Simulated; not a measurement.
**Charge state +1 of Mo_C in C (Fd-3m)**

How does the lattice of C (Fd-3m) respond to Mo_C at charge +1, and which states lie at the filling edge? The model is a cell of 128 host atoms with 1 C taken out and 1 Mo put in.

Method: plane-wave PAW DFT, PBEsol; relaxation and single points of a defect supercell at fixed charge in a uniform background.

**1. The structure**

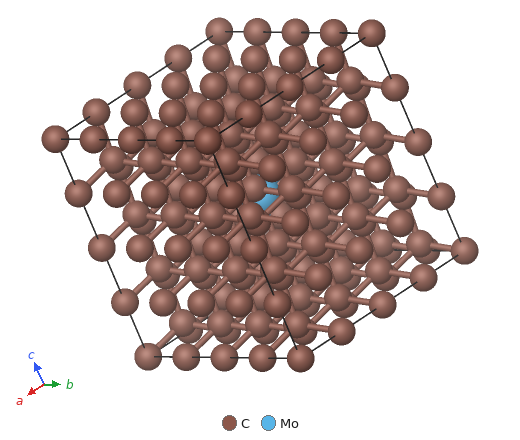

The starting structure, seen slightly off an axis (carbon brown, molybdenum blue). Bonds to atoms that aren't drawn are left out. Some periodic images of atoms are drawn too.

The cell holds 128 atoms: 127 C and 1 Mo. Cell: a = 10.052 Å, b = 10.052 Å, c = 10.052 Å, α = 60.0°, β = 60.0°, γ = 60.0°. It derives from C (space group Fd-3m). Nearest the centre at fractional (0.500, 0.500, 0.500): Mo85 at 0.00 Å, C86 at 1.54 Å, C54 at 1.54 Å, C78 at 1.54 Å, C84 at 1.54 Å, C53 at 2.51 Å, C55 at 2.51 Å, C83 at 2.51 Å. The cell carries charge +1.

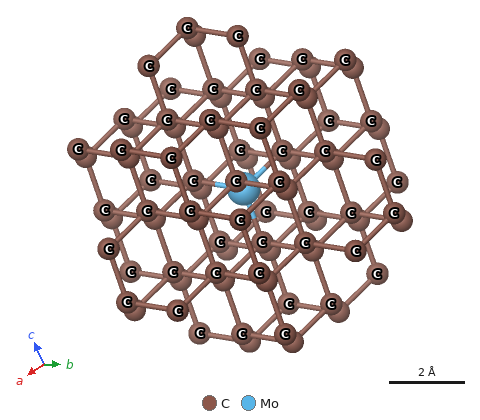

The atoms within 5 Å of the centre.

Screening for the image-charge correction: ε∞ = 5.87, ε0 = 5.87, from a response run on this crystal (DFPT, PBEsol) at that run's own cell.

The cell's shortest repeat is 10.1 Å.

The run is spin-polarised, with the moment locked to 1 μB.

**2. Relaxing the atoms, PBEsol**

Random displacements of about 0.05 Å break the site symmetry at the start, so that the relaxation can reach a distorted minimum if there is one. Forces are taken at one point at (¼, ¼, ¼). The cell holds 1 electron fewer than the neutral one, with a uniform background that keeps it neutral on the whole. The electron count is odd, so at least one spin is unpaired; this run locks the moment at 1 μB.

The input, qp1_M1.relax/input.yaml:

```yaml
crystal:
  lattice:
    - [0.0, 7.10752372, 7.10752372]
    - [7.10752372, 0.0, 7.10752372]
    - [7.10752372, 7.10752372, 0.0]
  atoms:
    - { symbol: C, position: [0.0, 0.0, 0.0] }
    - { symbol: C, position: [0.0625, 0.0625, 0.0625] }
[... 19 atom lines left out ...]
    - { symbol: C, position: [0.0625, 0.5625, 0.5625] }
[... 1 atom line left out ...]
    - { symbol: C, position: [0.0625, 0.5625, 0.8125] }
[... 21 atom lines left out ...]
    - { symbol: C, position: [0.3125, 0.3125, 0.5625] }
    - { symbol: C, position: [0.25, 0.25, 0.75] }
    - { symbol: C, position: [0.3125, 0.3125, 0.8125] }
[... 3 atom lines left out ...]
    - { symbol: C, position: [0.3125, 0.5625, 0.3125] }
    - { symbol: C, position: [0.25, 0.5, 0.5] }
    - { symbol: C, position: [0.3125, 0.5625, 0.5625] }
    - { symbol: C, position: [0.25, 0.5, 0.75] }
    - { symbol: C, position: [0.3125, 0.5625, 0.8125] }
[... 2 atom lines left out ...]
    - { symbol: C, position: [0.25, 0.75, 0.25] }
    - { symbol: C, position: [0.3125, 0.8125, 0.3125] }
    - { symbol: C, position: [0.25, 0.75, 0.5] }
    - { symbol: C, position: [0.3125, 0.8125, 0.5625] }
    - { symbol: C, position: [0.25, 0.75, 0.75] }
[... 6 atom lines left out ...]
    - { symbol: C, position: [0.5625, 0.0625, 0.5625] }
[... 1 atom line left out ...]
    - { symbol: C, position: [0.5625, 0.0625, 0.8125] }
[... 3 atom lines left out ...]
    - { symbol: C, position: [0.5625, 0.3125, 0.3125] }
    - { symbol: C, position: [0.5, 0.25, 0.5] }
    - { symbol: C, position: [0.5625, 0.3125, 0.5625] }
    - { symbol: C, position: [0.5, 0.25, 0.75] }
    - { symbol: C, position: [0.5625, 0.3125, 0.8125] }
[... 1 atom line left out ...]
    - { symbol: C, position: [0.5625, 0.5625, 0.0625] }
    - { symbol: C, position: [0.5, 0.5, 0.25] }
    - { symbol: C, position: [0.5625, 0.5625, 0.3125] }
    - { symbol: Mo, position: [0.5, 0.5, 0.5] }
    - { symbol: C, position: [0.5625, 0.5625, 0.5625] }
    - { symbol: C, position: [0.5, 0.5, 0.75] }
    - { symbol: C, position: [0.5625, 0.5625, 0.8125] }
[... 1 atom line left out ...]
    - { symbol: C, position: [0.5625, 0.8125, 0.0625] }
    - { symbol: C, position: [0.5, 0.75, 0.25] }
    - { symbol: C, position: [0.5625, 0.8125, 0.3125] }
    - { symbol: C, position: [0.5, 0.75, 0.5] }
    - { symbol: C, position: [0.5625, 0.8125, 0.5625] }
[... 7 atom lines left out ...]
    - { symbol: C, position: [0.8125, 0.0625, 0.5625] }
[... 4 atom lines left out ...]
    - { symbol: C, position: [0.75, 0.25, 0.25] }
    - { symbol: C, position: [0.8125, 0.3125, 0.3125] }
    - { symbol: C, position: [0.75, 0.25, 0.5] }
    - { symbol: C, position: [0.8125, 0.3125, 0.5625] }
    - { symbol: C, position: [0.75, 0.25, 0.75] }
[... 2 atom lines left out ...]
    - { symbol: C, position: [0.8125, 0.5625, 0.0625] }
    - { symbol: C, position: [0.75, 0.5, 0.25] }
    - { symbol: C, position: [0.8125, 0.5625, 0.3125] }
    - { symbol: C, position: [0.75, 0.5, 0.5] }
[... 5 atom lines left out ...]
    - { symbol: C, position: [0.75, 0.75, 0.25] }
[... 4 atom lines left out ...]
    - { symbol: C, position: [0.8125, 0.8125, 0.8125] }
  host:
    repeats: [4, 4, 4]
    atoms:
      - { symbol: C, position: [0.0, 0.0, 0.0] }
      - { symbol: C, position: [0.25, 0.25, 0.25] }
total_charge: 1
basis:
  ecutwfc: 420
  xc_grid: 2
hamiltonian:
  xc: pbesol
  pseudopotentials: { kind: paw, paw: { folder: soft_1 }, xc_functional: pbe }
kpoints:
  mp_grid: { grid: [1, 1, 1], shift: [0.25, 0.25, 0.25] }
magnetization:
  spin_polarized: true
  initial_magnetization: 1
  spin_locking: { lock_magnetization: hard }
scf:
  occupations: { method: fixed }
  max_iter: 100
output:
  forces: true
  charged_corrections:
    epsilon: 5.87
    static_epsilon: 5.87
    defect_position: [0.5, 0.5, 0.5]
relax:
  f_tol: 0.02
  max_steps: 80
  random_displacement: { amplitude: 0.05, seed: 6426 }
checkpoint:
  write: "../qp1_M1.relax.run"
  compress: false
  write_wavefunctions: true
  write_every: 100000
```

The run is started by

```sh
$ dft run input.yaml --threads 4 --pin off --max-ram 7536MiB --backend cpu --events-out ev --progress --plain --runs-dir out
```

Numbers of over 12 decimals in the logs are rounded to 6 here.

Output:

```text
[... repeated set-up lines and file paths are left out, and long positions are rounded to six places ...]
Engine: dft, aarch64-unknown-linux-gnu
Pseudopotentials: kind: paw
Pseudopotential: C, paw, valence charge 4, recommended cutoff 420 eV (normal), soft_1/C.paw
Pseudopotential: Mo, paw, valence charge 14, recommended cutoff 420 eV (normal), soft_1/Mo.paw
Functional definition: PBEsol
  exchange = pbesol_x
  correlation = pbesol_c
Crystal: 128 atoms, lattice volume = 718.100 Å³
Basis set: ecut = 420 eV, 14163 PW (Γ), exchange–correlation on 144×144×144 points (8 copies of the dense FFT grid, shifted against one another)
Bands: 389, of which v1, the nominal top of the filled ones, is band 261 counted from 1 (260 counted from 0)
Symmetry: 1 space group operations
k-points: 1
Non-local potential: C, projectors of the file, l = 0: 2, l = 1: 2, l = 2: 1
Non-local potential: Mo, projectors of the file, l = 0: 3, l = 1: 2, l = 2: 2, l = 3: 1
PAW form: soft (Blöchl's): semilocal exchange-correlation on the pseudo side does not see the compensation charge
PAW frozen core: C, regenerated for the run's functional, and the local potential with it (the file was generated under x = pbe(κ = 0.804, μ = 0.219515), c = pbe(β = 0.066725))
PAW frozen core: Mo, regenerated for the run's functional, and the local potential with it (the file was generated under x = pbe(κ = 0.804, μ = 0.219515), c = pbe(β = 0.066725))
PAW one-centre angular grid: C, 110 points (default); XC on 64 Gauss nodes
PAW one-centre angular grid: Mo, 590 points (default); XC on 64 Gauss nodes
Initial density: superposition of atomic densities (chi_scale 0.1, normalization cell, long waves kept (reshape's long-wave potential 0.16 eV rms))
Starting moments: Σ|m| = 1 μB on 128 of 128 sites
Initial wavefunctions: pseudopotential atomic-orbital guess
Functional: x = pbesol(κ = 0.804, μ = 0.123457), c = pbesol(β = 0.046)
SCF iter   1: F=—  HF=-36245.155951 eV  |F-HF|=—  |Δ(HF+E_count)|=         —  Δρ=7.32e-2 (↑7.32e-2 ↓7.26e-2)  dr2=1.51e2  dr2_m=7.82e-3  M=1.000 μB ∫|m|=1.001 μB  β_m=0.30  ethr=3.10e-3  ⟨swp⟩=5.0  Hψ=2628  notcnv=0  defer=246
preconditioner: auto → Resta (q_TF=auto, 2.586 Å⁻¹)  ε∞=4.4  [insulator: Δε(μ)=0.171 eV  Ē_g=17.100 eV  n_scr=180 (ndim 8)  ℏωp=31.4 eV  f_vac=0.000  ε∞_Penn≈4.4]
spin=Collinear: Resta preconditioning applied to the charge; magnetization (m = ρ↑ − ρ↓) channel mixes plain (no charge-response kernel on spin).
SCF iter   2: F=—  HF=-36223.093819 eV  |F-HF|=—  |Δ(HF+E_count)|=    2.21e1  Δρ=5.35e-2 (↑5.26e-2 ↓5.35e-2)  dr2=5.67e1  dr2_m=1.52e-1  M=1.000 μB ∫|m|=1.017 μB  β_m=0.52  ethr=3.10e-3  ⟨swp⟩=3.0  Hψ=1322  notcnv=0  defer=253
SCF iter   3: F=—  HF=-36205.680008 eV  |F-HF|=—  |Δ(HF+E_count)|=    1.74e1  Δρ=2.51e-2 (↑2.51e-2 ↓2.42e-2)  dr2=2.70e1  dr2_m=1.34e-2  M=1.000 μB ∫|m|=1.110 μB  β_m=0.57  ethr=3.10e-3  ⟨swp⟩=2.5  Hψ=1195  notcnv=0  defer=252
SCF iter   4: F=—  HF=-36201.189834 eV  |F-HF|=—  |Δ(HF+E_count)|=    4.49e0  Δρ=4.88e-3 (↑4.87e-3 ↓4.88e-3)  dr2=5.32e-1  dr2_m=1.20e-2  M=1.000 μB ∫|m|=1.144 μB  β_m=0.60  ethr=3.10e-3  ⟨swp⟩=3.5  Hψ=1334  notcnv=0  defer=243
SCF iter   5: F=—  HF=-36201.204716 eV  |F-HF|=—  |Δ(HF+E_count)|=   1.49e-2  Δρ=2.51e-3 (↑2.51e-3 ↓2.28e-3)  dr2=1.27e-1  dr2_m=4.63e-3  M=1.000 μB ∫|m|=1.125 μB  β_m=0.79  ethr=1.02e-4  ⟨swp⟩=2.5  Hψ=1191  notcnv=0  defer=253
SCF iter   6: F=—  HF=-36201.224683 eV  |F-HF|=—  |Δ(HF+E_count)|=   2.00e-2  Δρ=5.94e-4 (↑5.94e-4 ↓5.54e-4)  dr2=1.35e-2  dr2_m=1.54e-4  M=1.000 μB ∫|m|=1.110 μB  β_m=0.77  ethr=2.44e-5  ⟨swp⟩=3.0  Hψ=1067  notcnv=0  defer=253
SCF iter   7: F=—  HF=-36201.226818 eV  |F-HF|=—  |Δ(HF+E_count)|=   2.13e-3  Δρ=2.93e-3 (↑2.93e-3 ↓2.00e-4)  dr2=3.92e-2  dr2_m=1.45e-2  M=1.000 μB ∫|m|=1.111 μB  β_m=0.88  ethr=2.59e-6  ⟨swp⟩=2.5  Hψ=783  notcnv=0  defer=253  recentre
SCF iter   8: F=—  HF=-36201.225987 eV  |F-HF|=—  |Δ(HF+E_count)|=   8.31e-4  Δρ=1.86e-3 (↑1.86e-3 ↓2.16e-4)  dr2=1.71e-2  dr2_m=5.98e-3  M=1.000 μB ∫|m|=1.109 μB  β_m=0.94  ethr=2.59e-6  ⟨swp⟩=2.0  Hψ=801  notcnv=0  defer=253
SCF iter   9: F=—  HF=-36201.226258 eV  |F-HF|=—  |Δ(HF+E_count)|=   2.71e-4  Δρ=1.99e-3 (↑1.99e-3 ↓1.59e-4)  dr2=1.95e-2  dr2_m=6.47e-3  M=1.000 μB ∫|m|=1.109 μB  β_m=0.93  ethr=2.59e-6  ⟨swp⟩=1.5  Hψ=800  notcnv=0  defer=244
SCF iter  10: F=—  HF=-36201.225377 eV  |F-HF|=—  |Δ(HF+E_count)|=   8.81e-4  Δρ=4.53e-4 (↑4.53e-4 ↓1.05e-4)  dr2=1.26e-3  dr2_m=3.58e-4  M=1.000 μB ∫|m|=1.108 μB  β_m=0.84  ethr=2.59e-6  ⟨swp⟩=2.5  Hψ=803  notcnv=0  defer=242
SCF iter  11: F=—  HF=-36201.224576 eV  |F-HF|=—  |Δ(HF+E_count)|=   8.01e-4  Δρ=2.26e-4 (↑2.26e-4 ↓2.62e-5)  dr2=2.40e-4  dr2_m=8.85e-5  M=1.000 μB ∫|m|=1.108 μB  β_m=0.79  ethr=2.42e-7  ⟨swp⟩=2.0  Hψ=1300  notcnv=0  defer=246
SCF iter  12: F=—  HF=-36201.224567 eV  |F-HF|=—  |Δ(HF+E_count)|=   8.74e-6  Δρ=9.35e-5 (↑9.35e-5 ↓8.97e-6)  dr2=3.78e-5  dr2_m=1.53e-5  M=1.000 μB ∫|m|=1.108 μB  β_m=0.88  ethr=4.60e-8  ⟨swp⟩=2.0  Hψ=1054  notcnv=0  defer=246
SCF iter  13: F=—  HF=-36201.224567 eV  |F-HF|=—  |Δ(HF+E_count)|=   4.86e-7  Δρ=4.58e-5 (↑4.58e-5 ↓2.07e-6)  dr2=9.55e-6  dr2_m=3.56e-6  M=1.000 μB ∫|m|=1.108 μB  β_m=0.94  ethr=1.92e-9  ⟨swp⟩=4.0  Hψ=1871  notcnv=0
SCF iter  14: F=—  HF=-36201.224567 eV  |F-HF|=—  |Δ(HF+E_count)|=   2.92e-7  Δρ=1.39e-5 (↑1.39e-5 ↓9.02e-7)  dr2=9.03e-7  dr2_m=3.21e-7  M=1.000 μB ∫|m|=1.108 μB  β_m=0.97  ethr=1.83e-9  ⟨swp⟩=3.0  Hψ=1825  notcnv=0
SCF iter  15: F=-36201.224566 eV  HF=-36201.224566 eV  |F-HF|=1.11e-8  |Δ(HF+E_count)|=   4.04e-8  Δρ=1.98e-6 (↑1.98e-6 ↓3.56e-7)  dr2=2.18e-8  dr2_m=6.52e-9  M=1.000 μB ∫|m|=1.108 μB  ethr=1.73e-10  ⟨swp⟩=2.5  Hψ=1546  notcnv=0
SCF 1 converged in 15 iterations: F = -36201.224566 eV  dr2 = 2.18e-8
  greatest PAW one-centre occupation: 1.015 electrons in one spin orbital (limit 2), on the Mo atom at site 84 (counted from 0), in its partial waves of l = 1
relax step   1: F+E_penalty+E_count = -36201.22456647 eV  Δ(F+E_penalty+E_count) = +0.000e0 eV  max|allowed force component| = 1.984e1 eV/Å  Δτ_max = 0.0000 Å  (15 SCF iters, dr2 threshold 1.00e-5 eV, accepted)
[... the SCF cycles and remarks between the steps are left out from here to the last step ...]
relax step   2: F+E_penalty+E_count = -36218.96096587 eV  Δ(F+E_penalty+E_count) = -1.774e1 eV  max|allowed force component| = 6.972e0 eV/Å  Δτ_max = 0.1960 Å  (9 SCF iters, dr2 threshold 1.00e-4 eV, accepted)
relax step   3: F+E_penalty+E_count = -36222.48110647 eV  Δ(F+E_penalty+E_count) = -3.520e0 eV  max|allowed force component| = 2.274e0 eV/Å  Δτ_max = 0.2000 Å  (6 SCF iters, dr2 threshold 1.00e-4 eV, accepted)
[...]
relax step  33: F+E_penalty+E_count = -36222.94880796 eV  Δ(F+E_penalty+E_count) = -2.842e-5 eV  max|allowed force component| = 2.722e-2 eV/Å  Δτ_max = 0.0014 Å  (5 SCF iters, dr2 threshold 6.80e-7 eV, accepted)
relax step  34: F+E_penalty+E_count = -36222.80221745 eV  Δ(F+E_penalty+E_count) = +1.466e-1 eV  max|allowed force component| = 1.720e0 eV/Å  Δτ_max = 0.1031 Å  (8 SCF iters, dr2 threshold 7.41e-7 eV, rejected (line search))
relax step  35: F+E_penalty+E_count = -36222.94885979 eV  Δ(F+E_penalty+E_count) = -5.184e-5 eV  max|allowed force component| = 1.840e-2 eV/Å  Δτ_max = 0.0008 Å  (10 SCF iters, accepted)
relax step  36: F+E_penalty+E_count = -36222.94903689 eV  Δ(F+E_penalty+E_count) = -1.771e-4 eV  max|allowed force component| = 3.570e-2 eV/Å  Δτ_max = 0.0038 Å  (7 SCF iters, accepted)
relax step  37: F+E_penalty+E_count = -36222.94938902 eV  Δ(F+E_penalty+E_count) = -3.521e-4 eV  max|allowed force component| = 5.962e-2 eV/Å  Δτ_max = 0.0090 Å  (7 SCF iters, dr2 threshold 5.82e-7 eV, accepted)
relax step  38: F+E_penalty+E_count = -36222.91974033 eV  Δ(F+E_penalty+E_count) = +2.965e-2 eV  max|allowed force component| = 6.585e-1 eV/Å  Δτ_max = 0.0485 Å  (7 SCF iters, dr2 threshold 3.55e-6 eV, rejected (line search))
relax step  39: F+E_penalty+E_count = -36222.94952707 eV  Δ(F+E_penalty+E_count) = -1.380e-4 eV  max|allowed force component| = 3.675e-2 eV/Å  Δτ_max = 0.0014 Å  (9 SCF iters, accepted)
relax step  40: F+E_penalty+E_count = -36222.94966513 eV  Δ(F+E_penalty+E_count) = -1.381e-4 eV  max|allowed force component| = 1.789e-2 eV/Å  Δτ_max = 0.0025 Å  (6 SCF iters, dr2 threshold 5.13e-7 eV, accepted)
relax step  41: F+E_penalty+E_count = -36222.94966516 eV  Δ(F+E_penalty+E_count) = -3.028e-8 eV  max|allowed force component| = 1.780e-2 eV/Å  Δτ_max = 0.0000 Å  (3 SCF iters, accepted)
relax step  42: F+E_penalty+E_count = -36222.94980038 eV  Δ(F+E_penalty+E_count) = -1.352e-4 eV  max|allowed force component| = 4.663e-2 eV/Å  Δτ_max = 0.0050 Å  (7 SCF iters, accepted)
relax step  43: F+E_penalty+E_count = -36222.94988182 eV  Δ(F+E_penalty+E_count) = -8.143e-5 eV  max|allowed force component| = 3.997e-2 eV/Å  Δτ_max = 0.0026 Å  (6 SCF iters, dr2 threshold 2.15e-6 eV, accepted)
relax step  44: F+E_penalty+E_count = -36222.94995134 eV  Δ(F+E_penalty+E_count) = -6.952e-5 eV  max|allowed force component| = 1.724e-2 eV/Å  Δτ_max = 0.0018 Å  (6 SCF iters, dr2 threshold 1.17e-6 eV, accepted)
iter 1 solved again at ethr=4.50e-12 eV; its pass at ethr=3.10e-3 eV (dr2=2.35e-8 eV) is discarded
SCF iter   1: F=—  HF=-36222.949951 eV  |F-HF|=—  |Δ(HF+E_count)|=         —  Δρ=8.66e-7 (↑8.66e-7 ↓8.43e-7)  dr2=2.31e-8  dr2_m=4.09e-10  M=1.000 μB ∫|m|=1.120 μB  β_m=0.30  ethr=4.50e-12  ⟨swp⟩=1.0  Hψ=1740  notcnv=0  defer=248
SCF iter   2: F=-36222.949951 eV  HF=-36222.949951 eV  |F-HF|=2.78e-9  |Δ(HF+E_count)|=   3.67e-9  Δρ=5.10e-7 (↑5.10e-7 ↓4.67e-7)  dr2=4.62e-9  dr2_m=2.61e-10  M=1.000 μB ∫|m|=1.120 μB  ethr=4.43e-12  ⟨swp⟩=3.0  Hψ=1309  notcnv=0
SCF 45 converged in 2 iterations: F = -36222.949951 eV  dr2 = 4.62e-9
relax step  45: F+E_penalty+E_count = -36222.94995135 eV  Δ(F+E_penalty+E_count) = -1.211e-8 eV  max|allowed force component| = 1.722e-2 eV/Å  Δτ_max = 0.0000 Å  (2 SCF iters, accepted)
NSCF: frozen V_eff on 1 k-points
the band table was solved once a step of the walk had ended and its energy, with any forces and stress, was formed, with the checks that follow a solve (3572 applications of the Hamiltonian). They found nothing against the state; [...]
SCF converged after 2 iterations
Magnetization: 1.0000 μB (261.0000 up, 260.0000 down)
Absolute magnetization: 1.1217 μB (∫|ρ↑−ρ↓|, with the PAW one-centre terms)
Spin contamination: 0.0032 ħ² per cell (⟨S²⟩ above its minimum at these occupations)
Per-site moments (μB) at R_I (Å): [(3.8894915933926244e-7, 0.634007), (-3.200237921365312e-5, 0.633822), (5.982041785904801e-5, 0.633050), [... 125 left out ...]
Free energy (F): -36222.949951 eV
Harris-Foulkes:  -36222.949951 eV  (|F-HF|=2.78e-9)
Internal energy: -36222.949951 eV  (E = F + TS)
E sigma→0 (E₀):  -36222.949951 eV
Fermi energy:    14.675616 (↑ 14.675616, ↓ 13.656682) eV
--- Per-component energies (eV) ---
  E_band       = 2281.373657
  E_kinetic    = 11900.795210
  E_local      = -7998.201642  (includes V_loc(G=0)·N_el)
  E_nonlocal   = 3076.935038
  E_hartree    = 2077.849291
  E_xc         = -6206.216094
  E_vxc        = -7691.415555  (∫ρ·V_xc dr)
  E_paw        = -15363.474950  (= ΣΔE_a)
  E_vpaw       = -1162.441655  (= ΣTr[D̂ρ^β])
  E_aug_tail   = 0.002654  (compensation charges beyond the density's cutoff)
  E_ewald      = -23713.528520
  E_core_change = 2.889062  (= ΣΔE_core)
  E_smearing   = -0.000000  (= −TS)
  E_closure    = -0.000000  (closes the sum)
  E_deformation_potential = 22.264215  (in the stress; not in F)
  Σ components = -36222.949951   (vs F -36222.949951, Δ=0.00e0)
--- Forces (eV/Å), atoms counted from 1 ---
  atom   1  C     -0.00097881     0.00060755     0.00011601
  atom   2  C     -0.00064075     0.00012448     0.00095334
  [... 50 atoms left out ...]
  atom  53  C      0.00367570    -0.00522590     0.00010061
  atom  54  C      0.00240356    -0.00749624    -0.00285319
  atom  55  C      0.00365487    -0.00097071     0.00313758
  [... 5 atoms left out ...]
  atom  61  C      0.00378471     0.00289017     0.00060657
  [... 16 atoms left out ...]
  atom  78  C     -0.00353021     0.01722386    -0.00147197
  atom  79  C      0.00054251     0.00124634    -0.00216364
  [... 4 atoms left out ...]
  atom  84  C      0.00915754     0.00788014    -0.00086625
  atom  85  Mo    -0.00325794    -0.00011230    -0.00655883
  atom  86  C     -0.00297105    -0.00464500     0.00096713
  atom  87  C     -0.00027214    -0.00003549     0.00223576
  [... 41 atoms left out ...]
  max |Σ_I F_I| component: 6.36e-5 eV/Å
--- Charged-cell corrections in eV (Makov–Payne, q = +1.000 e, ε = 5.870) ---
  F (periodic)     = -36222.949951  (uncorrected; the corrections below are reported, never added to it)
  E_corr1          = +0.395605  (monopole, q²α_M/2εL)
  F Makov-Payne    = -36222.554346  (F + E_corr1; no measured alignment; for a localised charge, not one spread in a band: unchecked)
  no potential alignment in this run, which stands beside a crystal: run the host's input off dft write-host-input, and read the two finished runs by dft place-levels (neither reads a slab, a wire or a sheet, whose cell leaves a vacuum)
--- Band table (eV) ---
  k-point 0 ↑: bands = ["-46.5805", "-21.3781", "-21.2346", "-21.0208", [... 381 left out ...] "24.7515", "24.7608", "24.8224", "24.8238"]
  k-point 0 ↓: bands = ["-46.0949", "-21.1556", "-20.5629", "-20.3477", [... 381 left out ...] "24.7559", "24.7699", "24.8260", "24.8276"]
--- Relaxed structure (45 steps of the walk, 39 accepted, 0 SCFs on fresh bases) ---
  F+E_penalty+E_count = -36222.94995135 eV   max|allowed force component| = 1.722e-2 eV/Å
  atoms:
    - { symbol: C, position: [0.000239, 0.000107, 0.000200] }
    - { symbol: C, position: [0.062822, 0.062492, 0.062765] }
    [... 50 atoms left out ...]
    - { symbol: C, position: [0.244613, 0.500654, 0.502673] }
    - { symbol: C, position: [0.268563, 0.583079, 0.582629] }
    - { symbol: C, position: [0.241878, 0.501469, 0.758695] }
    [... 5 atoms left out ...]
    - { symbol: C, position: [0.241380, 0.758895, 0.501484] }
    [... 16 atoms left out ...]
    - { symbol: C, position: [0.578684, 0.270692, 0.578650] }
    - { symbol: C, position: [0.501247, 0.242759, 0.756030] }
    [... 4 atoms left out ...]
    - { symbol: C, position: [0.582483, 0.582913, 0.268266] }
    - { symbol: Mo, position: [0.484242, 0.491166, 0.484210] }
    - { symbol: C, position: [0.566468, 0.568604, 0.566751] }
    - { symbol: C, position: [0.499545, 0.499867, 0.751555] }
    [... 41 atoms left out ...]
```

Elapsed: 20 min, on 4 threads of Arm Neoverse V2, shared host; peak memory 3.4 GiB; 77 min of CPU time.

(Part 1 of 2 ends here.)

[Logs are printed without paths, hosts, clocks, repeated set-up lines and the standing remarks that a program may print on its own settings, such as how far it seeks lower states.]

[Hosts, paths, dates, database ids (printed as entryN), source tags and the programs' standing remarks are cut or masked in the printed files.]

[A defect's name tells the site on which it was built; relaxed atoms can leave that site.]

[For some hosts the program warned that the k-mesh of the response run may be too coarse for force constants and the static dielectric constant; such warnings are not shown here.]
